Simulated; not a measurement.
# The vacancy V_O (site 1) in K2MoO4 (C2/m) at charge +1, part 2 of 2

Aim: the structure, spin and electronic states of V_O (site 1) in K2MoO4 (C2/m) with charge +1. The model is a cell of 56 host atoms with 1 O taken out.

Plane-wave PAW DFT, PBEsol; relaxation and single points of a defect supercell at fixed charge in a uniform background.

So far: Starting point; Geometry, PBEsol.

## (2) Geometry, PBEsol (continued)

Level of this step: plane-wave PAW DFT, PBEsol; relaxation of all atoms of a defect supercell at fixed charge in a uniform background.

The steps of the relaxation:

```
step  energy less that of the first step (eV)  largest force component (eV/Å)
   1                                   0.0000                          5.1153
   2                                  -1.4636                          0.6348
   3                                  -1.6633                          0.2680
   4                                  -1.6982                          0.0586
   5                                  -1.7036                          0.0184
   6                                  -1.7047                          0.0298
   7                                  -1.7054                          0.0213
   8                                  -1.7070                          0.0430
   9                                  -1.7173                          0.3071
  10                                  -1.7605                          0.4912
  11                                  -1.8650                          0.5199
  12                                  -2.0064                          0.5471
  13                                  -2.0317                          0.8162
  14                                  -2.0796                          0.2682
  15                                  -2.0752                          0.2913
  16                                  -2.1120                          0.1000
  17                                  -2.1169                          0.0893
  18                                  -2.1193                          0.0268
  19                                  -2.1184                          0.0438
  20                                  -2.1205                          0.0192
  21                                  -2.1209                          0.0157
```

Relaxation steps 15, 19 were tried and not accepted.

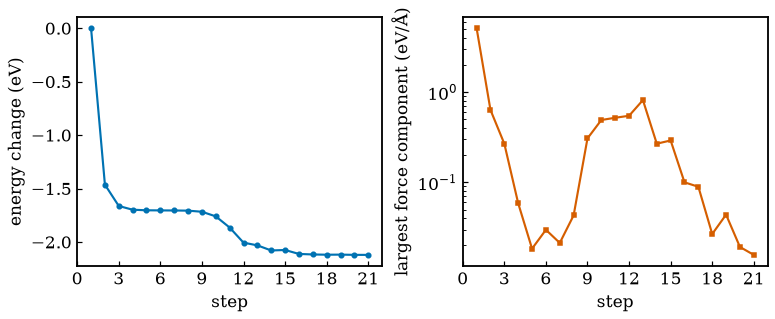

Energy and largest force along the relaxation.

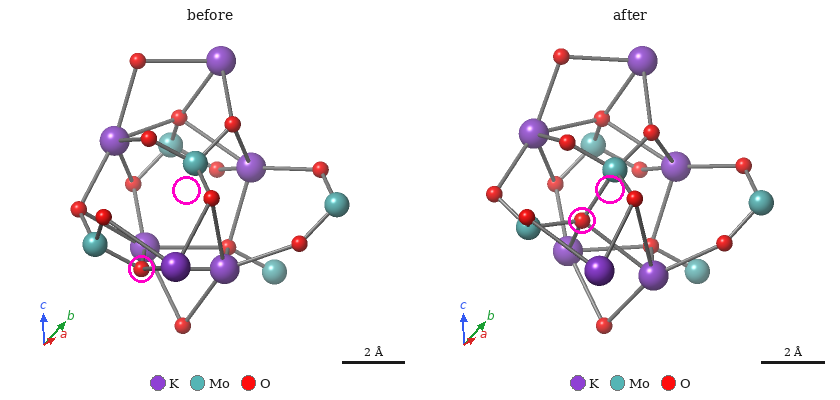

Before and after: the atoms that start within 5 Å of the centre. O25, which moves most, is ringed if it is among them. A ring with no atom in it marks the empty centre.

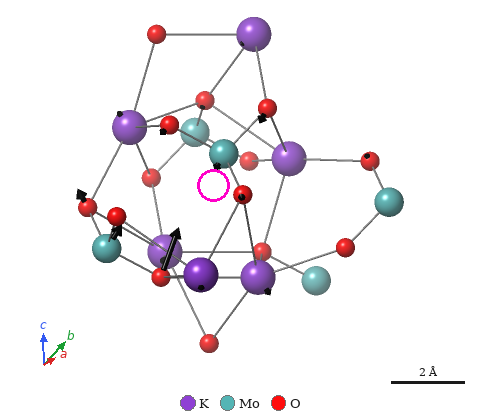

Displacements in the relaxation from the typed sites near the centre, scaled, the mean shift taken out; the longest in the cell stands for 1.67 Å. A ring marks the centre wherever it is empty.

The atoms that moved most (Å, from the sites as typed, ahead of the random displacement, the mean shift of all atoms taken out):

```
atom      dx      dy      dz  length
 O25   1.556   0.396   0.476   1.675
 O49   0.715  -0.873   0.594   1.275
Mo18   0.582   0.040   0.267   0.642
 O45   0.196   0.524  -0.064   0.564
 O54  -0.199  -0.229  -0.255   0.396
Mo23  -0.289  -0.012  -0.096   0.305
  K1   0.023  -0.260  -0.144   0.298
  K5  -0.133  -0.228   0.098   0.282
```

The largest force component ends at 0.0157 eV/Å, within the tolerance of 0.02 eV/Å. The energy fell by 2.12 eV, counted from the randomly displaced start.

Neighbours of the ideal centre at the end:

```
atom  distance (Å)
 O25         1.586
Mo23         1.739
 O54         2.475
  K9         2.739
 O35         2.786
  K1         3.017
 O42         3.080
 O32         3.107
 K14         3.122
  K5         3.138
```

## (3) Levels and charges at this geometry

Defect states can disperse in a cell of this size, so the energy is taken again at a 2×2×2 shifted mesh, on the relaxed structure. This run also reports how far each state near the gap is spread, and the spin density at the nuclei.

The sampling is now a 2×2×2 shifted mesh.

The input, qp1_M1.point/input.yaml:

```yaml
crystal:
  checkpoint: "../qp1_M1.relax.run"
  host: checkpoint
total_charge: 1
basis:
  ecutwfc: 420
  xc_grid: 2
hamiltonian:
  xc: pbesol
kpoints:
  mp_grid: { grid: [2, 2, 2], shift: [0.5, 0.5, 0.5] }
magnetization:
  spin_polarized: true
  initial_magnetization: 1
  spin_locking: { lock_magnetization: hard }
scf:
  occupations: { method: fermi_dirac, width: 0.01 }
  max_iter: 60
output:
  forces: true
  eigenvalues: true
  charged_corrections:
    epsilon: [2.71, 2.75, 2.72]
    static_epsilon: [[6.43, 0.0, -0.24], [0.0, 13.84, 0.0], [-0.24, 0.0, 5.46]]
    defect_position: [0.346946, 0.727723, 0.414362]
  eigenstates: { localisation: true }
  populations: true
  efg: {}
checkpoint:
  read: "../qp1_M1.relax.run"
  write: "../qp1_M1.point.run"
  compress: false
  write_wavefunctions: false
  write_every: 100000
```

On the command line:

```console
$ dft run input.yaml --threads 4 --pin off --max-ram 7536MiB --backend cpu --events-out ev --progress --plain --runs-dir out
```

Numbers of over 12 decimals in the logs are rounded to 6 here.

What it wrote:

```text
[...]
crystal.checkpoint: the structure is that of <dir>, a `relax` run, at its step 21: its result, under pbesol at a charge of 1 e; 55 atoms read, 0 with a starting moment; crystal.structure_sha256 for this input is
Mo: output.efg is read without spin–orbit coupling, which moves field gradients at and beside such atoms by some per cent and up to a factor of two; PAW files take it under magnetization.noncollinear and magnetization.spin_orbit
[...]
Crystal: 55 atoms, lattice volume = 1005.578 Å³
Basis set: ecut = 420 eV, 19613 PW (Γ), exchange–correlation on 144×160×192 points (8 copies of the dense FFT grid, shifted against one another)
Bands: 276, of which v1, the nominal top of the filled ones, is band 221 counted from 1 (220 counted from 0)
Symmetry: 1 space group operations
[...]
k-points: 4 of 8 (time reversal used)
[...]
Stability of the state it starts from, as read at its close in the collinear treatment: not read negative (Ritz values of 1 − χ₀K, real part plus size of imaginary part, from 0.99 to 1.1, by its mixing steps under no symmetry); [...]
Starting moments: Σ|m| = 1 μB on 55 of 55 sites; this step starts from the density that it was given
[...]
iter 1 solved again at ethr=1.87e-7 eV; its pass at ethr=3.10e-3 eV (dr2=8.23e-4 eV) is discarded
[...]
SCF iter   7: F=-80864.219221 eV  HF=-80864.219221 eV  |F-HF|=1.46e-9  |Δ(HF+E_count)|=   2.22e-8  Δρ=4.26e-7 (↑4.26e-7 ↓3.64e-7)  dr2=5.73e-9  dr2_m=3.42e-10  M=1.000 μB ∫|m|=1.074 μB  ethr=8.15e-12  ⟨swp⟩=3.2  Hψ=4470  notcnv=0
SCF 1 converged in 7 iterations: F = -80864.219221 eV  dr2 = 5.73e-9
[...]
SCF converged after 7 iterations
[...]
Magnetization: 1.0000 μB (221.0000 up, 220.0000 down)
Absolute magnetization: 1.0788 μB (∫|ρ↑−ρ↓|, with the PAW one-centre terms)
[...]
Per-site moments (μB) at R_I (Å): [(0.000101333, 1.081933), (1.783119755794976e-5, 1.091513), (8.417492675329231e-5, 1.131933), [... 52 left out ...]
Free energy (F): -80864.219221 eV
[...]
Internal energy: -80864.219221 eV  (E = F + TS)
E sigma→0 (E₀):  -80864.219221 eV
Fermi energy:    6.730214 (↑ 6.766369, ↓ 5.311676) eV
[...]
--- Forces (eV/Å), atoms counted from 1 ---
  atom   1  K     -0.00441170     0.00173966    -0.00132309
  atom   2  K     -0.00159081    -0.00178401    -0.00178247
  [... 2 atoms left out ...]
  atom   5  K      0.00170419    -0.00042555    -0.00191084
  [... 3 atoms left out ...]
  atom   9  K      0.00104221    -0.00140582    -0.00121122
  [... 4 atoms left out ...]
  atom  14  K     -0.00162159    -0.00043646    -0.00134577
  [... 8 atoms left out ...]
  atom  23  Mo    -0.00328248     0.00166384     0.01039387
  [... 1 atom left out ...]
  atom  25  O     -0.00956239     0.00658074    -0.01603525
  [... 6 atoms left out ...]
  atom  32  O     -0.00743992     0.00701567     0.00028511
  [... 2 atoms left out ...]
  atom  35  O      0.00037670    -0.00195252    -0.00550990
  [... 6 atoms left out ...]
  atom  42  O      0.00456073    -0.00690118    -0.00156835
  [... 11 atoms left out ...]
  atom  54  O      0.00514053     0.00073645     0.00080710
  [... 1 atom left out ...]
  max |Σ_I F_I| component: 7.73e-6 eV/Å
--- PAW observables at the nuclei: V_zz in 10²¹ V/m², potentials from the cell's mean, atoms counted from 1 ---
  atom   1  K  V_zz =    -2.165232   η = 0.8556   by run symmetry: allowed
            electrostatic potential = -2065.056834 V   contact ρ = 34665.181701 e/Å³   contact ρ_s (e/Å³): all electrons +0.007136, valence +0.007100
  [... 6 lines on atoms farther from the defect left out ...]
  atom   5  K  V_zz =    -2.004991   η = 0.6652   by run symmetry: allowed
[...]
atom   9  K  V_zz =    +1.541992   η = 0.9687   by run symmetry: allowed
[...]
atom  14  K  V_zz =    -2.444308   η = 0.9042   by run symmetry: allowed
[...]
atom  23  Mo V_zz =   +12.130744   η = 0.6645   by run symmetry: allowed
[...]
atom  25  O  V_zz =    +4.150347   η = 0.3365   by run symmetry: allowed
[...]
atom  32  O  V_zz =    -1.330602   η = 0.8374   by run symmetry: allowed
[...]
atom  35  O  V_zz =    -2.326714   η = 0.8709   by run symmetry: allowed
[...]
atom  42  O  V_zz =    +3.238357   η = 0.3451   by run symmetry: allowed
[...]
atom  54  O  V_zz =    +3.124320   η = 0.2473   by run symmetry: allowed
[...]
--- Charged-cell corrections in eV (Makov–Payne, q = +1.000 e, ε = [2.710, 2.750, 2.720] of the electrons, [[6.430, 0.000, -0.240], [0.000, 13.840, 0.000], [-0.240, 0.000, 5.460]] with the ions) ---
[...]
F Makov-Payne    = n/a  (the rows are of the electrons' constant alone; dft place-levels tells what screens the charge)
[...]
--- Band table (eV; the first three rows and the last of 8) ---
[...]
[... further k-points left out ...]
--- Löwdin populations: 55 sites ---
  site symbol       q [e]    m [muB]
     0      K      8.1831     0.0020
     1      K      8.1854     0.0001
  [... 2 atoms left out ...]
     4      K      8.1916     0.0138
  [... 3 atoms left out ...]
     8      K      8.1944     0.0128
  [... 4 atoms left out ...]
    13      K      8.1907     0.0109
  [... 8 atoms left out ...]
    22     Mo     12.6779     0.7063
  [... 1 atom left out ...]
    24      O      6.7278     0.0188
  [... 6 atoms left out ...]
    31      O      6.7187     0.0008
  [... 2 atoms left out ...]
    34      O      6.6843     0.0819
  [... 6 atoms left out ...]
    41      O      6.6569     0.0347
  [... 11 atoms left out ...]
    53      O      6.6807     0.0177
  [... 1 atom left out ...]
  spilling = 0.005843 (of n_electrons = 441.000000)
```

Run time: 2.6 min. Hardware: 4 threads of Arm Neoverse V2, shared host; peak memory 5.4 GiB.

Under PBEsol at a 2×2×2 shifted mesh the largest force component on this structure is 0.02 eV/Å.

States next to the filling edge at the first k-point, on the run's own zero (eigenstates.tsv). The participation number counts the atoms that a state is spread over, of 55; bands count from 0.

```
spin  band  energy (eV)  occupation  participation  largest share on  share
down   214        3.260        1.00           11.8               O54   0.17
down   215        3.278        1.00           25.2               O54   0.06
down   216        3.298        1.00           14.5               O29   0.15
down   217        3.337        1.00           21.3               O29   0.09
down   218        3.361        1.00            9.9               O51   0.18
down   219        3.427        1.00            9.5               O55   0.19
down   220        7.178        0.00            4.0              Mo23   0.47
down   221        7.436        0.00            5.4              Mo18   0.33
down   222        7.465        0.00            5.6              Mo18   0.32
down   223        7.957        0.00           21.6              Mo18   0.10
down   224        8.005        0.00           12.1              Mo19   0.17
  up   215        3.274        1.00           24.5               O47   0.07
  up   216        3.296        1.00           13.6               O29   0.16
  up   217        3.336        1.00           21.6               O29   0.08
  up   218        3.358        1.00           10.0               O51   0.17
  up   219        3.426        1.00            9.5               O55   0.19
  up   220        6.278        1.00            3.4              Mo23   0.51
  up   221        7.256        0.00            4.9              Mo23   0.39
  up   222        7.374        0.00            5.0              Mo18   0.38
  up   223        7.883        0.00            6.1              Mo18   0.35
  up   224        7.978        0.00           13.7              Mo19   0.20
  up   225        8.085        0.00           11.7              Mo19   0.22
```

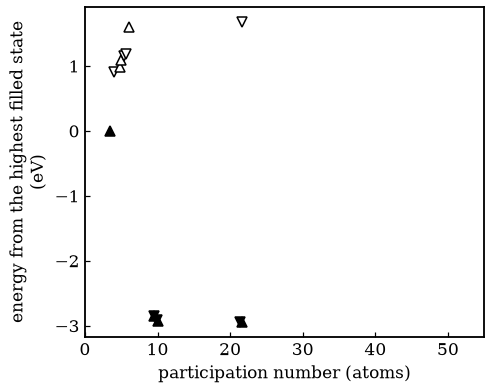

States next to the filling edge at the first k-point: energy against spread. Filled marks are occupied, open marks empty; triangles up and down are the spins.

Under PBEsol at the first k-point of a 2×2×2 shifted mesh, the highest filled state is spin up, spread over 3 of 55 atoms, and the lowest empty one, 0.90 eV above it, is spin down, spread over 4 of 55 atoms.

Löwdin populations of the atoms near the centre, and their excess over far atoms of the same element, which can also hold differences between inequivalent host sites (the log counts sites from 0):

```
atom  distance from the centre (Å)  electrons  excess
 O25                          1.59      6.728   0.022
Mo23                          1.74     12.678   0.225
 O54                          2.48      6.681  -0.026
  K9                          2.74      8.194   0.012
 O35                          2.79      6.684  -0.022
  K1                          3.02      8.183   0.001
 O42                          3.08      6.657  -0.049
 O32                          3.11      6.719   0.012
```

The largest moments in the atoms' spheres: Mo23 0.26, O35 0.06, Mo18 0.02, O42 0.02, O25 0.01, K9 0.00 μB.

Contact couplings A = (2/3) μ0 ge μB gN μN ρs / (2S h), for each element's most abundant magnetic isotope:

```
atom  isotope  distance from the centre (Å)  contact spin density (e/Å³)  A (MHz)
Mo23     95Mo                          1.74                         7.95   -344.8
 O25      17O                          1.59                        0.897    -80.6
Mo18     95Mo                          3.28                        0.707    -30.7
 O35      17O                          2.79                       0.0825     -7.4
 O42      17O                          3.08                       0.0646     -5.8
 K14      39K                          3.12                        0.165      5.1
  K5      39K                          3.14                        0.127      3.9
  K9      39K                          2.74                        0.109      3.4
 O48      17O                          4.26                       0.0215     -1.9
 O45      17O                          3.79                       0.0181     -1.6
```

From the caveats of place-levels on the PBEsol run of this state at a 2×2×2 shifted mesh, each cut to its opening words:

- charge +1 (1 μB): its alignment with the host at atomic sites is doubtful: a part of the defect, O at [0.4144, 0.5110, 0.3469], stands 3.17 Å off the defect's place or the [...]
- charge +1 (1 μB): its displacements don't fall off away from the defect: farther atoms stand 0.09 Å off the host's places

## (4) Outcome

```yaml
charge: +1
total_moment: 1.00 μB, locked in the input
energy_gained_in_the_first_finished_relaxation_of_this_state_as_set_up: 2.12 eV, from the randomly displaced start
largest_displacement_from_the_ideal_sites: 1.67 Å
atoms_nearest_to_the_centre: O 1.59, Mo 1.74, O 2.48, K 2.74, O 2.79, K 3.02 Å
correction_by_place_levels_image_charge_and_alignment_pbesol: 0.16 eV
highest_filled_state_at_the_first_k_point: spin up, spread over 3 of 55 atoms
lowest_empty_state_at_the_first_k_point: 0.90 eV above it, spin down, spread over 4 of 55 atoms
largest_contact_hyperfine_coupling: -345 MHz (95Mo, Mo23)
```

In words: At charge +1 the cell relaxes by 2.12 eV from its start (a figure that depends in part on that start) in its first finished relaxation; after the last one (PBEsol) atoms stand up to 1.67 Å from the ideal sites; at the first k-point the highest filled state is spread over 3 of 55 atoms and the lowest empty one lies 0.90 eV above it. place-levels (PBEsol) holds charge +1 at 1 μB, and puts (+2/+1) at 2.36 eV and (+1/0) at 2.45 eV above the valence top, with a gap of 4.33 eV. The energy fell by 2.121 eV from the randomly displaced start; against the sites as typed, O25 ends farthest off, by 1.67 Å, once the mean shift is taken out. Against a neutral run at the same places, place-levels reads the difference in charge as narrow (1.17 Å where it is widest against the cell, wide from 1.32 Å); the carrier so read can be that of either run. Keep in mind: PBEsol makes the gap too small and tends to spread out bound carriers.

[Logs are printed without paths, hosts, clocks, repeated set-up lines and the standing remarks that a program may print on its own settings, such as how far it seeks lower states.]

[Hosts, paths, dates, database ids (printed as entryN), source tags and the programs' standing remarks are cut or masked in the printed files.]

[A defect's name tells the site on which it was built; relaxed atoms can leave that site.]

[For some hosts the program warned that the k-mesh of the response run may be too coarse for force constants and the static dielectric constant; such warnings are not shown here.]
